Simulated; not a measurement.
**Magnetic state of MnSb from several starts**

Aim: find out whether MnSb carries moments, and which collinear order costs least.

Calculated with an electronic-structure code; PBE; plane-wave spin-polarised DFT, collinear, PAW, self-consistent single point; PAW set soft_1.

**1. The structure**

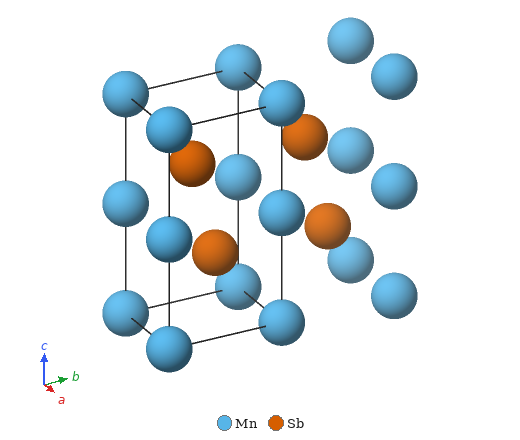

The starting structure, seen slightly off an axis (manganese blue, antimony orange). 1×2×1 cells are drawn. Some periodic images of atoms are drawn too.

**2. Run 1 (ferro ++)**

A self-consistent run from these starting moments shows which magnetic state they lead to.

All moments start parallel, the simplest order.

The input, input.yaml:

```yaml
crystal:
  lattice:
    - [4.14, 0.0, 0.0]
    - [-2.07, 3.5853451717, 0.0]
    - [0.0, 0.0, 5.79]
  atoms:
    - { symbol: Mn, position: [0.0, 0.0, 0.0], spin: 3.5 }
    - { symbol: Mn, position: [0.0, 0.0, 0.5], spin: 3.5 }
    - { symbol: Sb, position: [0.3333333333, 0.6666666667, 0.25] }
    - { symbol: Sb, position: [0.6666666667, 0.3333333333, 0.75] }
magnetization:
  spin_polarized: true
kpoints:
  mp_grid: { grid: [8, 8, 8] }
hamiltonian:
  xc: pbe
  pseudopotentials: { kind: paw, paw: { folder: soft_1 } }
scf:
  occupations: { method: fermi_dirac, width: 0.05 }
  lower_state_search: "off"
checkpoint:
  write: ground.run
  compress: false
  write_wavefunctions: false
  write_every: 100000
output:
  write_density: true
  write_potential: true
  elf: true
  volumetric_format: npy
```

Started as:

```console
$ dft run input.yaml --threads 4 --pin off --max-ram 8192MiB --backend cpu --events-out ev --progress --plain --runs-dir out
```

Numbers of over 12 decimals in the logs are rounded to 6 here.

The program printed:

```text
Engine: dft, x86_64-unknown-linux-gnu
Pseudopotentials: kind: paw
Pseudopotential: Mn, paw, valence charge 15, recommended cutoff 420 eV (normal), soft_1/Mn.paw
Pseudopotential: Sb, paw, valence charge 15, recommended cutoff 420 eV (normal), soft_1/Sb.paw
Functional definition: PBE
  parameter kappa = 0.804
  parameter beta = 0.066725
  exchange = pbe_x(kappa = kappa, mu = beta*pi^2/3)
  correlation = pbe_c(beta = beta)
Crystal: 4 atoms, lattice volume = 85.943 Å³
Basis set: ecut = 420 eV, 1651 PW (Γ)
Bands: 41, of which v1, the nominal top of the filled ones, is band 30 counted from 1 (29 counted from 0)
Symmetry: 24 space group operations
Space group: P63/mmc (ITA 194), of the structure as read, at distance tolerance 4.4e-5 Å
Magnetic group: BNS 194.263 (UNI 1493), of the structure as read, at distance tolerance 4.4e-5 Å
k-points: 50 of 512
Non-local potential: Mn, projectors of the file, l = 0: 3, l = 1: 2, l = 2: 3, l = 3: 1
Non-local potential: Sb, projectors of the file, l = 0: 2, l = 1: 2, l = 2: 2, l = 3: 1
PAW form: soft (Blöchl's): semilocal exchange-correlation on the pseudo side does not see the compensation charge
PAW one-centre angular grid: Mn, 590 points (default); XC on 64 Gauss nodes
PAW one-centre angular grid: Sb, 590 points (default); XC on 64 Gauss nodes
Initial density: superposition of atomic densities (chi_scale 0.1, normalization cell)
Starting moments: Σ|m| = 7 μB on 2 of 4 sites
Initial wavefunctions: pseudopotential atomic-orbital guess
Functional: x = pbe(κ = 0.804, μ = 0.219515), c = pbe(β = 0.066725)
SCF iter   1: F=—  HF=-20767.528071 eV  |F-HF|=—  |Δ(HF+E_count)|=         —  Δρ=4.55e-2 (↑3.84e-2 ↓4.55e-2)  dr2=7.29e0  dr2_m=7.82e-2  M=6.036 μB ∫|m|=6.769 μB  β_m=0.30  ethr=3.10e-3  ⟨swp⟩=6.7  Hψ=16447  notcnv=0  defer=6
preconditioner: auto → Kerker (q_TF=auto, 2.570 Å⁻¹)  [metal: Δε(μ)=0.009 eV  Ē_g=7.343 eV  σ=0.050 eV  W_gap=0.05  n_scr=22 (ndim 8)  ℏωp=19.6 eV  f_vac=0.000  D(μ)=3.08/eV (n_scr^D=22)]
spin=Collinear: Kerker preconditioning applied to the charge; magnetization (m = ρ↑ − ρ↓) channel mixes plain (no charge-response kernel on spin).
SCF iter   2: F=—  HF=-20766.910739 eV  |F-HF|=—  |Δ(HF+E_count)|=   6.17e-1  Δρ=1.28e-2 (↑1.05e-2 ↓1.28e-2)  dr2=4.96e-1  dr2_m=3.46e-2  M=6.455 μB ∫|m|=7.173 μB  β_m=0.30  ethr=3.10e-3  ⟨swp⟩=2.4  Hψ=6678  notcnv=0  defer=282
Mixer restart at iter 2: flushing history
spin-set hold released at iteration 2 (the charge has settled, or the pull on large starting moments outlasts its swing): the magnetisation degrees of freedom join the quasi-Newton model from the next iteration; the mixer history was flushed
SCF iter   3: F=—  HF=-20766.860629 eV  |F-HF|=—  |Δ(HF+E_count)|=   5.01e-2  Δρ=9.75e-3 (↑9.40e-3 ↓9.75e-3)  dr2=4.11e-1  dr2_m=2.39e-2  M=6.466 μB ∫|m|=7.221 μB  β_m=0.62  ethr=8.27e-4  ⟨swp⟩=2.0  Hψ=5068  notcnv=0  defer=273
SCF iter   4: F=—  HF=-20766.844710 eV  |F-HF|=—  |Δ(HF+E_count)|=   1.59e-2  Δρ=1.22e-2 (↑7.13e-3 ↓1.22e-2)  dr2=2.34e-1  dr2_m=9.44e-3  M=6.636 μB ∫|m|=7.434 μB  β_m=0.54  ethr=6.86e-4  ⟨swp⟩=2.3  Hψ=5639  notcnv=0  defer=273
SCF iter   5: F=—  HF=-20766.814445 eV  |F-HF|=—  |Δ(HF+E_count)|=   3.03e-2  Δρ=5.00e-3 (↑2.26e-3 ↓5.00e-3)  dr2=2.15e-2  dr2_m=7.71e-3  M=6.650 μB ∫|m|=7.496 μB  β_m=0.77  ethr=3.89e-4  ⟨swp⟩=2.1  Hψ=6323  notcnv=0  defer=276
SCF iter   6: F=—  HF=-20766.816513 eV  |F-HF|=—  |Δ(HF+E_count)|=   2.07e-3  Δρ=1.50e-3 (↑1.50e-3 ↓1.40e-3)  dr2=6.91e-3  dr2_m=1.85e-5  M=6.688 μB ∫|m|=7.563 μB  β_m=0.86  ethr=3.59e-5  ⟨swp⟩=2.0  Hψ=5908  notcnv=0  defer=285
SCF iter   7: F=—  HF=-20766.816601 eV  |F-HF|=—  |Δ(HF+E_count)|=   8.85e-5  Δρ=6.63e-4 (↑5.98e-4 ↓6.63e-4)  dr2=1.49e-3  dr2_m=4.26e-6  M=6.691 μB ∫|m|=7.566 μB  β_m=0.93  ethr=1.15e-5  ⟨swp⟩=1.8  Hψ=4413  notcnv=0  defer=285
SCF iter   8: F=—  HF=-20766.816562 eV  |F-HF|=—  |Δ(HF+E_count)|=   3.96e-5  Δρ=2.04e-4 (↑2.04e-4 ↓2.04e-4)  dr2=1.48e-4  dr2_m=7.82e-7  M=6.696 μB ∫|m|=7.570 μB  β_m=0.96  ethr=2.48e-6  ⟨swp⟩=1.9  Hψ=4466  notcnv=0  defer=285
SCF iter   9: F=—  HF=-20766.816571 eV  |F-HF|=—  |Δ(HF+E_count)|=   9.21e-6  Δρ=4.85e-5 (↑4.85e-5 ↓2.92e-5)  dr2=4.89e-6  dr2_m=4.00e-7  M=6.694 μB ∫|m|=7.568 μB  β_m=0.98  ethr=2.46e-7  ⟨swp⟩=2.2  Hψ=4808  notcnv=0  defer=285
SCF iter  10: F=—  HF=-20766.816573 eV  |F-HF|=—  |Δ(HF+E_count)|=   2.61e-6  Δρ=1.69e-5 (↑6.69e-6 ↓1.69e-5)  dr2=5.04e-7  dr2_m=6.04e-8  M=6.694 μB ∫|m|=7.568 μB  β_m=0.99  ethr=8.15e-9  ⟨swp⟩=2.0  Hψ=5042  notcnv=0  defer=285
SCF iter  11: F=-20766.816574 eV  HF=-20766.816574 eV  |F-HF|=2.58e-10  |Δ(HF+E_count)|=   8.95e-8  Δρ=1.88e-6 (↑1.88e-6 ↓1.77e-6)  dr2=9.24e-9  dr2_m=6.80e-10  M=6.694 μB ∫|m|=7.568 μB  ethr=1.67e-10  ⟨swp⟩=9.3  Hψ=14528  notcnv=0
SCF 1 converged in 11 iterations: F = -20766.816574 eV  dr2 = 9.24e-9
  greatest PAW one-centre occupation: 1.000 electrons in one spin orbital (limit 2), on the Mn atom at site 1 (counted from 0), in its partial waves of l = 0
SCF converged after 11 iterations
Magnetization: 6.6941 μB (33.3470 up, 26.6530 down)
Absolute magnetization: 7.5748 μB (∫|ρ↑−ρ↓|, with the PAW one-centre terms)
Spin contamination: 0.3283 ħ² per cell (⟨S²⟩ above its minimum at these occupations)
Per-site moments (μB) at R_I (Å): [(3.427947, 1.152674), (3.427947, 1.152674), (-0.125063, 1.152674), (-0.125063, 1.152674)]
Free energy (F): -20766.816574 eV
Harris-Foulkes:  -20766.816574 eV  (|F-HF|=2.58e-10)
Internal energy: -20766.798856 eV  (E = F + TS)
E sigma→0 (E₀):  -20766.807715 eV
Entropy (-TS):   -0.017717 eV (-4.429 meV/atom)
Fermi energy:    12.237062 eV
--- Per-component energies (eV) ---
  E_band       = -827.536886
  E_kinetic    = 957.464067
  E_local      = -7830.755616  (includes V_loc(G=0)·N_el)
  E_nonlocal   = 1709.528330
  E_hartree    = 3111.599352
  E_xc         = -411.972584
  E_vxc        = -455.552210  (∫ρ·V_xc dr)
  E_paw        = -11752.986961  (= ΣΔE_a)
  E_vpaw       = -1431.424655  (= ΣTr[D̂ρ^β])
  E_aug_tail   = 0.000486  (compensation charges beyond the density's cutoff)
  E_ewald      = -6549.675930
  E_smearing   = -0.017717  (= −TS)
  E_closure    = 0.000000  (closes the sum)
  Σ components = -20766.816574   (vs F -20766.816574, Δ=0.00e0)
--- Band table (eV; the first three rows and the last of 100) ---
  k-point 0 ↑: bands = [... 26 lower, 9.6149, 9.6149, 10.3535, 10.3535, 11.7064, 12.7272, 12.7272, 14.5174, ... 7 higher]
  k-point 1 ↑: bands = [... 26 lower, 9.5660, 9.5660, 10.2677, 10.2677, 11.6317, 12.8603, 12.8603, 14.3363, ... 7 higher]
  k-point 2 ↑: bands = [... 26 lower, 9.4210, 9.4210, 10.0748, 10.0748, 11.4634, 13.1903, 13.1903, 13.3738, ... 7 higher]
  k-point 49 ↓: bands = [... 26 lower, 12.6750, 12.6750, 12.9798, 12.9798, 13.2574, 13.2574, 13.6940, 13.6940, ... 7 higher]
```

Run time: 2.4 s. Hardware: 4 threads of AMD EPYC 9R45, shared host; peak memory 0.59 GiB; 6.7 s of CPU time.

Site moment by atom:

```csv
atom,site moment (μB)
Mn1,3.43
Mn2,3.43
Sb3,-0.13
Sb4,-0.13
```

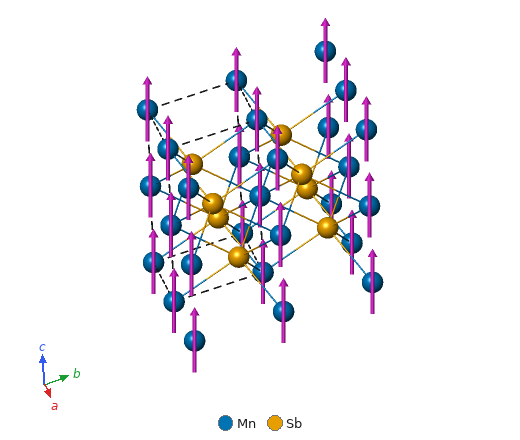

Site moment as arrows, the longest 3.43 μB. Up and down stand for the sign. Arrows give size and sign along the axis of quantisation, drawn up and down the page. Bonds to atoms that aren't drawn are left out. 2×2×1 cells are drawn. Some periodic images of atoms are drawn too.

The run ends ferromagnetic, with moments up to 3.43 μB.

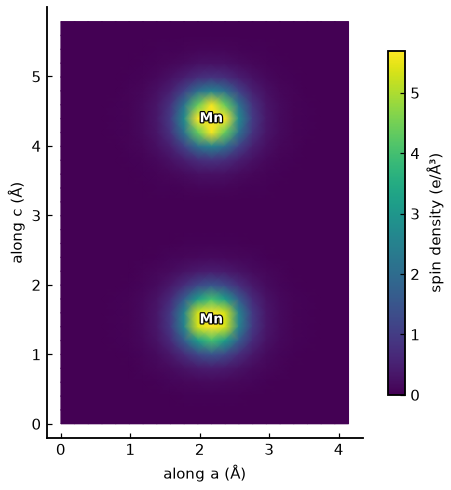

Spin density in the ac plane at fractional y = 0.000, with atoms of Mn within 0.2 Å of it. The map starts off the cell's origin, so that atoms lie inside it.

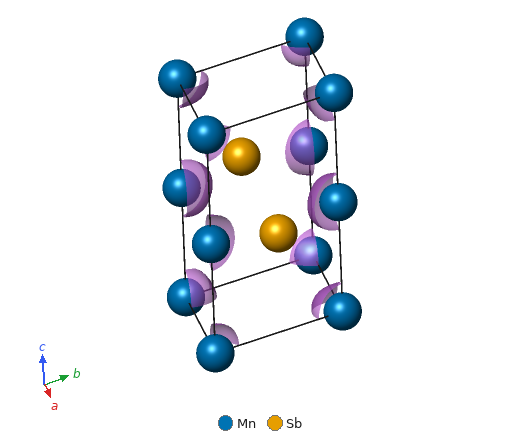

Surface of spin density = 0.4 e/Å³, which holds about 70 % of the integral of its size.

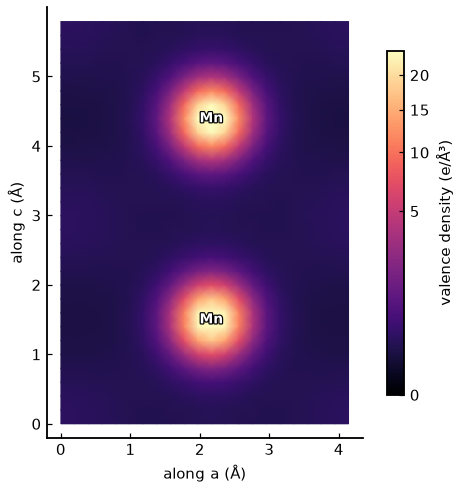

Valence density in the ac plane at fractional y = 0.000, with atoms of Mn within 0.2 Å of it. It is the smooth field of the valence electrons, not physical close to the nuclei. The map starts off the cell's origin, so that atoms lie inside it. The colour scale is stretched toward low values.

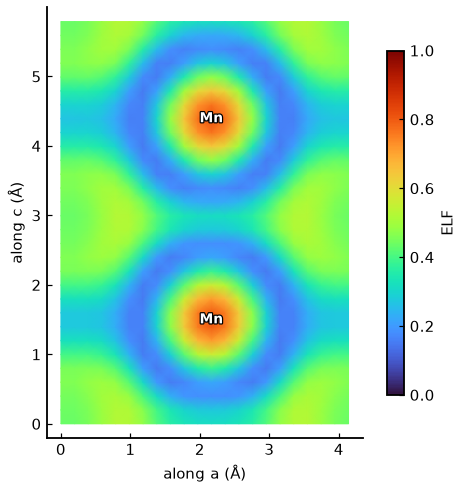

ELF in the ac plane at fractional y = 0.000, with atoms of Mn within 0.2 Å of it. It is the smooth field of the valence electrons, not physical close to the nuclei. The map starts off the cell's origin, so that atoms lie inside it.

**3. Start 2: antiferro +−**

Opposed moments come next; the k mesh has the same density, so that energies compare.

input.yaml, the sections that differ from step 2:

```yaml
crystal:
  lattice:
    - [4.14, 0.0, 0.0]
    - [-2.07, 3.5853451717, 0.0]
    - [0.0, 0.0, 5.79]
  atoms:
    - { symbol: Mn, position: [0.0, 0.0, 0.0], spin: 3.5 }
    - { symbol: Mn, position: [0.0, 0.0, 0.5], spin: -3.5 }
    - { symbol: Sb, position: [0.3333333333, 0.6666666667, 0.25] }
    - { symbol: Sb, position: [0.6666666667, 0.3333333333, 0.75] }
# magnetization, kpoints, hamiltonian, scf, checkpoint: as in step 2
# output: removed
```

The program printed:

```text
[...]
Crystal: 4 atoms, lattice volume = 85.943 Å³
Basis set: ecut = 420 eV, 1651 PW (Γ)
Bands: 41, of which v1, the nominal top of the filled ones, is band 30 counted from 1 (29 counted from 0)
Symmetry: 12 space group operations
[...]
k-points: 65 of 512
[...]
Starting moments: Σ|m| = 7 μB on 2 of 4 sites
Starting magnetic order: altermagnet, g-wave, bulk spin-momentum locking; spin-degenerate planes through Γ normal to [0 0 1], [1 -1 0], [1 2 0], [2 1 0] of the run's lattice
[...]
SCF iter   1: F=—  HF=-20767.292749 eV  |F-HF|=—  |Δ(HF+E_count)|=         —  Δρ=4.25e-2 (↑4.25e-2 ↓4.25e-2)  dr2=7.36e0  dr2_m=7.34e-2  M=0.000 μB ∫|m|=6.618 μB  β_m=0.30  ethr=3.10e-3  ⟨swp⟩=6.2  Hψ=21569  notcnv=0  defer=7
[...]
SCF iter  15: F=-20766.597104 eV  HF=-20766.597104 eV  |F-HF|=3.08e-9  |Δ(HF+E_count)|=   2.99e-7  Δρ=1.23e-6 (↑4.86e-7 ↓1.23e-6)  dr2=3.61e-9  dr2_m=1.31e-10  M=-0.000 μB ∫|m|=7.273 μB  ethr=4.08e-11  ⟨swp⟩=1.0  Hψ=14880  notcnv=0
SCF 1 converged in 15 iterations: F = -20766.597104 eV  dr2 = 3.61e-9
[...]
SCF converged after 15 iterations
an eigenvalue changed by more than its tolerance at an iteration that met the thresholds in force, so the SCF went on 2 times, its first undamped step at iteration 13: the last check found none over its tolerance
Magnetization: -0.0000 μB (30.0000 up, 30.0000 down)
Absolute magnetization: 7.2790 μB (∫|ρ↑−ρ↓|, with the PAW one-centre terms)
[...]
Per-site moments (μB) at R_I (Å): [(3.361811, 1.152674), (-3.361824, 1.152674), (-5.845662213670098e-7, 1.152674), (-5.845662213320242e-7, 1.152674)]
Free energy (F): -20766.597104 eV
[...]
Internal energy: -20766.564159 eV  (E = F + TS)
E sigma→0 (E₀):  -20766.580631 eV
Entropy (-TS):   -0.032946 eV (-8.236 meV/atom)
Fermi energy:    12.172422 eV
[...]
```

Elapsed: 2.6 s, on 4 threads; peak memory 0.66 GiB; 9.8 s of CPU time.

Site moment by atom:

```csv
atom,site moment (μB)
Mn1,3.36
Mn2,-3.36
Sb3,0.00
Sb4,0.00
```

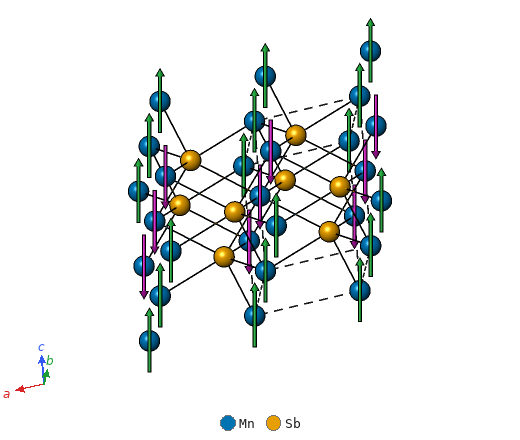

Site moment as arrows, the longest 3.36 μB. Up and down stand for the sign. Arrows give size and sign along the axis of quantisation, drawn up and down the page. The two directions have two colours. Bonds to atoms that aren't drawn are left out. 2×2×1 cells are drawn. Some periodic images of atoms are drawn too.

The run ends antiferromagnetic, with moments up to 3.36 μB, 54.9 meV an atom above the first run in free energy.

**4. Run 3 (antiferro q=(0,1/2,0) +−+−)**

Wavevectors q are in fractions of the reciprocal vectors of the first cell as typed.

This order needs a doubled cell of 8 atoms.

input.yaml, the sections that differ from step 3:

```yaml
crystal:
  lattice:
    - [4.14, 0.0, 0.0]
    - [-4.14, 7.1706903434, 0.0]
    - [0.0, 0.0, 5.79]
  atoms:
    - { symbol: Mn, position: [0.0, 0.0, 0.0], spin: 3.5 }
    - { symbol: Mn, position: [0.0, 0.5, 0.0], spin: -3.5 }
    - { symbol: Mn, position: [0.0, 0.0, 0.5], spin: 3.5 }
    - { symbol: Mn, position: [0.0, 0.5, 0.5], spin: -3.5 }
    - { symbol: Sb, position: [0.3333333333, 0.3333333334, 0.25] }
    - { symbol: Sb, position: [0.3333333333, 0.8333333333, 0.25] }
    - { symbol: Sb, position: [0.6666666667, 0.1666666666, 0.75] }
    - { symbol: Sb, position: [0.6666666667, 0.6666666666, 0.75] }
kpoints:
  mp_grid: { grid: [8, 4, 8] }
# magnetization, hamiltonian, scf, checkpoint: as in step 3
```

The program printed:

```text
[...]
Crystal: 8 atoms, lattice volume = 171.886 Å³
Basis set: ecut = 420 eV, 3337 PW (Γ)
Bands: 81, of which v1, the nominal top of the filled ones, is band 60 counted from 1 (59 counted from 0)
Symmetry: 8 space group operations
[...]
k-points: 65 of 256
[...]
Starting moments: Σ|m| = 14 μB on 4 of 8 sites
[...]
Per-site moments (μB) at R_I (Å): [(3.242690, 1.152674), (-3.242681, 1.152674), (3.242690, 1.152674), (-3.242681, 1.152674), (0.032492, 1.152674), (-0.032494, 1.152674), (-0.032494, 1.152674), (0.032492, 1.152674)]
Free energy (F): -41533.282274 eV
[...]
Internal energy: -41533.238744 eV  (E = F + TS)
E sigma→0 (E₀):  -41533.260509 eV
Entropy (-TS):   -0.043530 eV (-5.441 meV/atom)
Fermi energy:    12.090804 eV
[...]
[key lines of the parts left out:]
SCF converged after 13 iterations
Magnetization: 0.0000 μB (60.0000 up, 60.0000 down)
```

The job ended after 9.8 s (4 threads; peak memory 1.5 GiB).

Site moment by atom:

```csv
atom,site moment (μB)
Mn1,3.24
Mn2,-3.24
Mn3,3.24
Mn4,-3.24
Sb5,0.03
Sb6,-0.03
Sb7,-0.03
Sb8,0.03
```

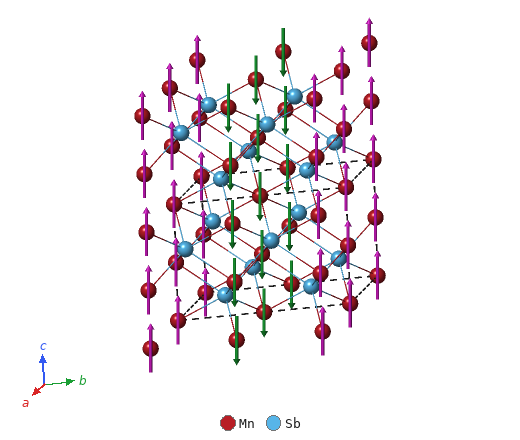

Site moment as arrows, the longest 3.24 μB. Up and down stand for the sign. Arrows give size and sign along the axis of quantisation, drawn up and down the page. The two directions have two colours. Bonds to atoms that aren't drawn are left out. 2×1×2 cells are drawn. Some periodic images of atoms are drawn too.

The run ends antiferromagnetic, with moments up to 3.24 μB, 43.9 meV an atom above the first run in free energy.

**5. Run 4 (antiferro q=(0,0,1/2) +−+−)**

The density is converged from the given moments; the state reached depends on that start.

The cell is doubled to 8 atoms to hold this order.

This run holds the same structure in another cell (b 8.280 → 4.140 Å, c 5.790 → 11.580 Å).

input.yaml, the sections that differ from step 4:

```yaml
crystal:
  lattice:
    - [4.14, 0.0, 0.0]
    - [-2.07, 3.5853451717, 0.0]
    - [0.0, 0.0, 11.58]
  atoms:
    - { symbol: Mn, position: [0.0, 0.0, 0.0], spin: 3.5 }
    - { symbol: Mn, position: [0.0, 0.0, 0.5], spin: -3.5 }
    - { symbol: Mn, position: [0.0, 0.0, 0.25], spin: 3.5 }
    - { symbol: Mn, position: [0.0, 0.0, 0.75], spin: -3.5 }
    - { symbol: Sb, position: [0.3333333333, 0.6666666667, 0.125] }
    - { symbol: Sb, position: [0.3333333333, 0.6666666667, 0.625] }
    - { symbol: Sb, position: [0.6666666667, 0.3333333333, 0.375] }
    - { symbol: Sb, position: [0.6666666667, 0.3333333333, 0.875] }
kpoints:
  mp_grid: { grid: [8, 8, 4] }
# magnetization, hamiltonian, scf, checkpoint: as in step 4
```

The program printed:

```text
[...]
Crystal: 8 atoms, lattice volume = 171.886 Å³
Basis set: ecut = 420 eV, 3339 PW (Γ)
Bands: 81, of which v1, the nominal top of the filled ones, is band 60 counted from 1 (59 counted from 0)
Symmetry: 12 space group operations
[...]
k-points: 30 of 256 (time reversal used)
[...]
Starting moments: Σ|m| = 14 μB on 4 of 8 sites
[...]
Per-site moments (μB) at R_I (Å): [(3.370491, 1.152674), (-3.370491, 1.152674), (3.370491, 1.152674), (-3.370491, 1.152674), (-0.120949, 1.152674), (0.120949, 1.152674), (-9.189765244274018e-16, 1.152674), (1.0346187166378098e-15, 1.152674)]
Free energy (F): -41533.445221 eV
[...]
Internal energy: -41533.394364 eV  (E = F + TS)
E sigma→0 (E₀):  -41533.419792 eV
Entropy (-TS):   -0.050857 eV (-6.357 meV/atom)
Fermi energy:    12.255330 eV
[...]
[key lines of the parts left out:]
SCF converged after 11 iterations
Magnetization: 0.0000 μB (60.0000 up, 60.0000 down)
```

It took 3.5 s on 4 threads; peak memory 0.9 GiB.

The run ends antiferromagnetic, with moments up to 3.37 μB, 23.5 meV an atom above the first run in free energy.

(Part 1 of 2 ends here.)

[Logs and program files are shortened in this print: banners, set-up blocks, solver, clock and traceback lines can be left out without a mark of their own.]

[Logs are printed without paths, hosts, clocks, repeated set-up lines and the standing remarks that a program may print on its own settings, such as how far it seeks lower states.]

[Hosts, paths, dates, database ids (printed as entryN), source tags and the programs' standing remarks are cut or masked in the printed files.]

[Where a cell is said to come from a database of computed structures, the database is the Materials Project.]
